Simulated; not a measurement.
# CH2AlCl2F: single points with varied inputs

Aim: run CH2AlCl2F under a spread of inputs, and see what each costs and gives.

Program: an electronic-structure code, Gaussian basis. Level of theory: the settings change from run to run. These are calculated values, not measurements.

## Step 1: The molecule

The structure was relaxed beforehand with PBE0-D4 in a triple-zeta def2 set.

7 atoms, charge 0, spin multiplicity 1.

Atoms are counted from 1 here; the program's logs count them from 0.

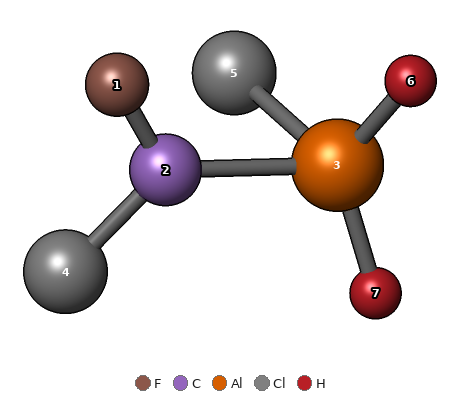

The structure; fluorine brown, carbon purple, aluminium orange, chlorine grey, hydrogen red; atoms are numbered from 1 in the order of the file.

## Step 2: B3LYP/def2-mTZVP

Options: D4 dispersion.

Contents of in.yaml:

```yaml
crystal:
  periodic: [false, false, false]
  atoms:
    - {symbol: F, position_ang: [-1.866685, -0.613411, 0.522361]}
    - {symbol: C, position_ang: [-0.768667, -0.663580, -0.143685]}
    - {symbol: Al, position_ang: [0.931425, 0.395397, 0.391456]}
    - {symbol: Cl, position_ang: [-0.992075, -1.467989, -1.608114]}
    - {symbol: Cl, position_ang: [-0.323690, 1.816543, -0.731149]}
    - {symbol: H, position_ang: [0.921204, 0.628416, 1.955774]}
    - {symbol: H, position_ang: [2.159890, -0.163373, -0.432343]}
basis:
  gaussian: {orbitals: def2-mTZVP}
hamiltonian: {xc: {name: B3LYP}, dispersion: d4}
```

Launch:

```console
> dft run in.yaml --threads 2 --pin off --events-out ev --progress --plain --max-ram 4352MiB
```

What it wrote:

```text
Functional definition: B3LYP
  name "B3LYP"
  cite "Stephens, Devlin, Chabalowski & Frisch, J. Phys. Chem. 98, 11623 (1994) doi:10.1021/j100096a001"
  cite "Becke, Phys. Rev. A 38, 3098 (1988) doi:10.1103/PhysRevA.38.3098"
  cite "Lee, Yang & Parr, Phys. Rev. B 37, 785 (1988) doi:10.1103/PhysRevB.37.785"
  cite "Vosko, Wilk & Nusair, Can. J. Phys. 58, 1200 (1980) doi:10.1139/p80-159"
  parameter a0 = 0.2
  parameter ax = 0.72
  parameter ac = 0.81
  exchange = (1 - a0 - ax)*slater_x + ax*b88_x + a0*exact_x
  correlation = (1 - ac)*vwn_rpa_c + ac*lyp_c
957 factors; integrals over basis functions are off by at most 8.7e-4 eV
mean field evaluation 1: about -35429.8656 eV, gradient 2.5e1 eV
mean field evaluation 2: about -35429.3402 eV, gradient 3.2e1 eV
mean field evaluation 4: about -35431.2988 eV, gradient 2.1e0 eV
mean field evaluation 8: about -35431.4558 eV, gradient 3.9e-1 eV
mean field evaluation 16: about -35431.4562 eV, gradient 7.9e-5 eV
mean field -35431.45620153 eV, -1302.0819991027 hartree, gradient 7.9e-5 eV, S^2 0.000000; 0 other end points of the search recorded, 0 dependent functions left out
reference -35431.45647576 eV, -1302.0820091803 hartree; 32, 32 occupied and 78, 78 virtual orbitals, 957 factors
Total energy: -35431.78002172 eV, -1302.0938992750 hartree
```

It took 2.3 s on 2 threads of Arm Neoverse V1, shared host.

## Step 3: SPW92/ANO-RCC-VTZP

This run has high accuracy.

in.yaml, as its differences from that of step 2:

```diff
@@ -11,3 +11,5 @@
 basis:
-  gaussian: {orbitals: def2-mTZVP}
-hamiltonian: {xc: {name: B3LYP}, dispersion: d4}
+  gaussian: {orbitals: ANO-RCC-VTZP}
+hamiltonian: {xc: {name: SPW92}}
+accuracy: high
+output: {forces: true}
```

Launched as before.

What it wrote:

```text
Functional definition: SPW92
  name "SPW92"
  cite "Dirac, Proc. Camb. Phil. Soc. 26, 376 (1930) doi:10.1017/S0305004100016108"
  cite "Slater, Phys. Rev. 81, 385 (1951) doi:10.1103/PhysRev.81.385"
  cite "Perdew & Wang, Phys. Rev. B 45, 13244 (1992) doi:10.1103/PhysRevB.45.13244"
  exchange = slater_x
  correlation = pw_c
3530 factors; integrals over basis functions are off by at most 3.6e-9 eV
mean field evaluation 1: about -35383.0451 eV, gradient 3.1e1 eV
mean field evaluation 2: about -35379.2530 eV, gradient 4.9e1 eV
mean field evaluation 4: about -35385.7301 eV, gradient 3.9e0 eV
mean field evaluation 8: about -35385.7615 eV, gradient 7.2e-1 eV
mean field evaluation 16: about -35385.7632 eV, gradient 1.1e-4 eV
mean field -35385.76321781 eV, -1300.4028129228 hartree, gradient 6.0e-8 eV, S^2 0.000000; 0 other end points of the search recorded, 0 dependent functions left out
the calculation of the forces begins
reference -35385.76322295 eV, -1300.4028131117 hartree; 32, 32 occupied and 158, 158 virtual orbitals, 3530 factors
Total energy: -35385.76322295 eV, -1300.4028131117 hartree
Relativity: scalar
Atom 0 at    -1.866685    -0.613411     0.522361 Å, force    -0.114565    -0.007522     0.074309 eV/Å
Atom 1 at    -0.768667    -0.663580    -0.143685 Å, force     0.358987     0.365308     0.000525 eV/Å
Atom 2 at     0.931425     0.395397     0.391456 Å, force    -0.258022    -0.192506    -0.087978 eV/Å
Atom 3 at    -0.992075    -1.467989    -1.608114 Å, force     0.011853    -0.014134    -0.034442 eV/Å
Atom 4 at    -0.323690     1.816543    -0.731149 Å, force    -0.022034    -0.184264     0.044424 eV/Å
Atom 5 at     0.921204     0.628416     1.955774 Å, force    -0.028144     0.042539     0.079465 eV/Å
Atom 6 at     2.159890    -0.163373    -0.432343 Å, force     0.051926    -0.009420    -0.076303 eV/Å
Dipole moment:    -0.286655    -0.473634    -0.141656 e Å
```

Run time: 3.8 min. Hardware: 2 threads of Arm Neoverse V1, shared host; peak memory 1.1 GiB.

Largest force 0.512 eV/Å, dipole 2.74 D.

## Step 4: wB97/STO-3G

in.yaml, as its differences from that of step 3:

```diff
@@ -11,5 +11,4 @@
 basis:
-  gaussian: {orbitals: ANO-RCC-VTZP}
-hamiltonian: {xc: {name: SPW92}}
-accuracy: high
+  gaussian: {orbitals: STO-3G}
+hamiltonian: {xc: {name: wB97}}
 output: {forces: true}
```

Launched as before.

What it wrote:

```text
Functional definition: wB97
  name "wB97"
  cite "Chai & Head-Gordon, J. Chem. Phys. 128, 084106 (2008) doi:10.1063/1.2834918"
  cite "Becke, J. Chem. Phys. 107, 8554 (1997) doi:10.1063/1.475007"
  parameter omega = 0.4/bohr
  parameter cx1 = 1.13116
  parameter cx2 = -2.74915
  parameter cx3 = 12.0900
  parameter cx4 = -5.71642
  parameter css1 = -2.55352
  parameter css2 = 11.8926
  parameter css3 = -26.9452
  parameter css4 = 17.0927
  parameter cos1 = 3.99051
  parameter cos2 = -17.0066
  parameter cos3 = 1.07292
  parameter cos4 = 8.88211
  # The coefficients of nought are those of the uniform gas.
  exchange = spin_sum(e_x_unif_sr(omega)*poly(b97_u_x, 1, cx1, cx2, cx3, cx4)) + exact_x_lr(omega)
  correlation = spin_sum(e_c_pw_same_spin*poly(b97_u_same, 1, css1, css2, css3, css4))
      + integral(e_c_pw_opposite_spin*poly(b97_u_opposite, 1, cos1, cos2, cos3, cos4))
462 factors; integrals over basis functions are off by at most 5.3e-5 eV
206 factors; integrals over basis functions are off by at most 1.5e-6 eV
mean field evaluation 1: about -35019.5628 eV, gradient 3.3e1 eV
mean field evaluation 2: about -35022.3652 eV, gradient 2.4e1 eV
mean field evaluation 4: about -35024.0579 eV, gradient 8.3e-1 eV
mean field evaluation 8: about -35024.0157 eV, gradient 1.8e-2 eV
mean field -35024.01568943 eV, -1287.1088364561 hartree, gradient 4.2e-5 eV, S^2 0.000000; 0 other end points of the search recorded, 0 dependent functions left out
the calculation of the forces begins
reference -35024.01568421 eV, -1287.1088362642 hartree; 32, 32 occupied and 7, 7 virtual orbitals, 462 factors
Total energy: -35024.01568421 eV, -1287.1088362642 hartree
Atom 0 at    -1.866685    -0.613411     0.522361 Å, force    -2.300281     0.193113     1.315444 eV/Å
Atom 1 at    -0.768667    -0.663580    -0.143685 Å, force     3.183707     2.164488     2.499100 eV/Å
Atom 2 at     0.931425     0.395397     0.391456 Å, force     0.980943    -0.242693     0.411418 eV/Å
Atom 3 at    -0.992075    -1.467989    -1.608114 Å, force    -0.530671    -1.965116    -3.685527 eV/Å
Atom 4 at    -0.323690     1.816543    -0.731149 Å, force     0.259466    -0.575138     0.380765 eV/Å
Atom 5 at     0.921204     0.628416     1.955774 Å, force    -0.092364    -0.258042    -1.862272 eV/Å
Atom 6 at     2.159890    -0.163373    -0.432343 Å, force    -1.500801     0.683388     0.941072 eV/Å
Dipole moment:    -0.244170    -0.704852     0.360380 e Å
```

Wall time 2.5 s (2 threads of Arm Neoverse V1, shared host).

Largest force 4.590 eV/Å, dipole 3.98 D.

## Step 5: B3LYP5/def2-TZVPD

Options: multiplicity 3, atoms shaken by 0.08 Å, high accuracy.

Contents of in.yaml:

```yaml
crystal:
  periodic: [false, false, false]
  atoms:
    - {symbol: F, position_ang: [-1.888192, -0.677841, 0.545467]}
    - {symbol: C, position_ang: [-0.781964, -0.617559, -0.214986]}
    - {symbol: Al, position_ang: [0.993701, 0.231951, 0.362093]}
    - {symbol: Cl, position_ang: [-0.979790, -1.435610, -1.576093]}
    - {symbol: Cl, position_ang: [-0.282814, 1.801686, -0.604135]}
    - {symbol: H, position_ang: [0.867695, 0.636742, 1.947251]}
    - {symbol: H, position_ang: [2.077931, -0.113801, -0.387259]}
basis:
  gaussian: {orbitals: def2-TZVPD}
magnetization: {spin_polarized: true, initial_magnetization: 2}
hamiltonian: {xc: {name: B3LYP5}}
accuracy: high
output: {forces: true}
```

Same command.

What it wrote:

```text
Functional definition: B3LYP5
  name "B3LYP5"
  cite "Stephens, Devlin, Chabalowski & Frisch, J. Phys. Chem. 98, 11623 (1994) doi:10.1021/j100096a001"
  cite "Becke, Phys. Rev. A 38, 3098 (1988) doi:10.1103/PhysRevA.38.3098"
  cite "Lee, Yang & Parr, Phys. Rev. B 37, 785 (1988) doi:10.1103/PhysRevB.37.785"
  cite "Vosko, Wilk & Nusair, Can. J. Phys. 58, 1200 (1980) doi:10.1139/p80-159"
  parameter a0 = 0.2
  parameter ax = 0.72
  parameter ac = 0.81
  exchange = (1 - a0 - ax)*slater_x + ax*b88_x + a0*exact_x
  correlation = (1 - ac)*vwn5_c + ac*lyp_c
3724 factors; integrals over basis functions are off by at most 3.8e-9 eV
mean field evaluation 1: about -35419.1197 eV, gradient 2.5e1 eV
mean field evaluation 2: about -35414.9060 eV, gradient 4.1e1 eV
mean field evaluation 4: about -35422.2134 eV, gradient 3.6e0 eV
mean field evaluation 8: about -35422.4443 eV, gradient 3.7e-1 eV
mean field evaluation 16: about -35422.4453 eV, gradient 1.9e-3 eV
mean field evaluation 32: about -35422.4453 eV, gradient 6.4e-7 eV
mean field -35422.44533938 eV, -1301.7508560263 hartree, gradient 7.3e-8 eV, S^2 2.009168; 2 other end points of the search recorded, 0 dependent functions left out
the calculation of the forces begins
reference -35422.44538211 eV, -1301.7508575968 hartree; 33, 31 occupied and 197, 199 virtual orbitals, 3724 factors
Total energy: -35422.44538211 eV, -1301.7508575968 hartree
Atom 0 at    -1.888192    -0.677841     0.545467 Å, force     0.364260     0.372294     0.901158 eV/Å
Atom 1 at    -0.781964    -0.617559    -0.214986 Å, force    -1.532319     0.082910     1.760232 eV/Å
Atom 2 at     0.993701     0.231951     0.362093 Å, force    -3.270825     2.142369     3.162531 eV/Å
Atom 3 at    -0.979790    -1.435610    -1.576093 Å, force     0.407925    -1.698469    -2.766024 eV/Å
Atom 4 at    -0.282814     1.801686    -0.604135 Å, force     0.343389     0.879612    -0.162155 eV/Å
Atom 5 at     0.867695     0.636742     1.947251 Å, force     0.153776    -0.486795    -0.513040 eV/Å
Atom 6 at     2.077931    -0.113801    -0.387259 Å, force     3.533795    -1.291922    -2.382702 eV/Å
Dipole moment:     0.160895    -0.236351    -0.132411 e Å
```

Wall time 64 s (2 threads of Arm Neoverse V1, shared host); peak memory 1.8 GiB.

Largest force 5.029 eV/Å, dipole 1.51 D, ⟨S²⟩ 2.009.

## Step 6: wPBEh/cc-pVTZ

Set apart from the defaults: a grid of angular degree 47, the search for lower states set to off.

Contents of in.yaml:

```yaml
crystal:
  periodic: [false, false, false]
  atoms:
    - {symbol: F, position_ang: [-1.866685, -0.613411, 0.522361]}
    - {symbol: C, position_ang: [-0.768667, -0.663580, -0.143685]}
    - {symbol: Al, position_ang: [0.931425, 0.395397, 0.391456]}
    - {symbol: Cl, position_ang: [-0.992075, -1.467989, -1.608114]}
    - {symbol: Cl, position_ang: [-0.323690, 1.816543, -0.731149]}
    - {symbol: H, position_ang: [0.921204, 0.628416, 1.955774]}
    - {symbol: H, position_ang: [2.159890, -0.163373, -0.432343]}
basis:
  gaussian: {orbitals: cc-pVTZ, final_grid: {core_spheres: 20, valence_spheres: 16, degree: 47}}
hamiltonian: {xc: {name: wPBEh}}
scf: {lower_state_search: off}
output: {forces: true}
```

Launched as before.

What it wrote:

```text
Functional definition: wPBEh
  name "wPBEh"
  cite "Heyd, Scuseria & Ernzerhof, J. Chem. Phys. 118, 8207 (2003) doi:10.1063/1.1564060"
  cite "Krukau, Vydrov, Izmaylov & Scuseria, J. Chem. Phys. 125, 224106 (2006) doi:10.1063/1.2404663"
  cite "Heyd & Scuseria, J. Chem. Phys. 120, 7274 (2004) doi:10.1063/1.1668634"
  cite "Ernzerhof & Perdew, J. Chem. Phys. 109, 3313 (1998) doi:10.1063/1.476928"
  cite "Perdew, Burke & Ernzerhof, Phys. Rev. Lett. 77, 3865 (1996) doi:10.1103/PhysRevLett.77.3865"
  parent pbe
  parameter a = 0.25
  parameter omega = 0.11/bohr
  exchange = wpbe_x - a*pbe_x_sr(omega) + a*exact_x_sr(omega)
  correlation = pbe_c
these checks for a lower state are left out or cut short: stability, starts, cluster_reference, orbital_swaps, neighbouring_geometries, increment
1322 factors; their error is unknown
96 factors; integrals over basis functions are off by at most 3.6e-7 eV
mean field evaluation 1: about -35415.9950 eV, gradient 2.3e1 eV
mean field evaluation 2: about -35415.6611 eV, gradient 2.7e1 eV
mean field evaluation 4: about -35417.2963 eV, gradient 1.7e0 eV
mean field evaluation 8: about -35417.3088 eV, gradient 4.6e-2 eV
mean field evaluation 16: about -35417.4765 eV, gradient 5.0e-4 eV
mean field -35417.47653587 eV, -1301.5682558652 hartree, gradient 3.5e-6 eV, S^2 0.000000; 0 other end points of the search recorded, 0 dependent functions left out
the calculation of the forces begins
reference -35417.47657674 eV, -1301.5682573674 hartree; 32, 32 occupied and 158, 158 virtual orbitals, 1322 factors
Total energy: -35417.47657674 eV, -1301.5682573674 hartree
Atom 0 at    -1.866685    -0.613411     0.522361 Å, force    -0.032142    -0.002236     0.021615 eV/Å
Atom 1 at    -0.768667    -0.663580    -0.143685 Å, force     0.012917     0.027809     0.115193 eV/Å
Atom 2 at     0.931425     0.395397     0.391456 Å, force     0.082197    -0.046376     0.064485 eV/Å
Atom 3 at    -0.992075    -1.467989    -1.608114 Å, force    -0.031776    -0.097072    -0.151496 eV/Å
Atom 4 at    -0.323690     1.816543    -0.731149 Å, force    -0.053552     0.117444    -0.062487 eV/Å
Atom 5 at     0.921204     0.628416     1.955774 Å, force    -0.001260     0.008444     0.030671 eV/Å
Atom 6 at     2.159890    -0.163373    -0.432343 Å, force     0.023617    -0.008012    -0.017981 eV/Å
Dipole moment:    -0.310594    -0.542076    -0.124520 e Å
Checks for a lower state left out: stability, starts, cluster_reference, orbital_swaps, neighbouring_geometries, increment
```

Run time: 7 s. Hardware: 2 threads of Arm Neoverse V1, shared host; peak memory 0.54 GiB.

Largest force 0.183 eV/Å, dipole 3.06 D.

[end of part 1 of 2]
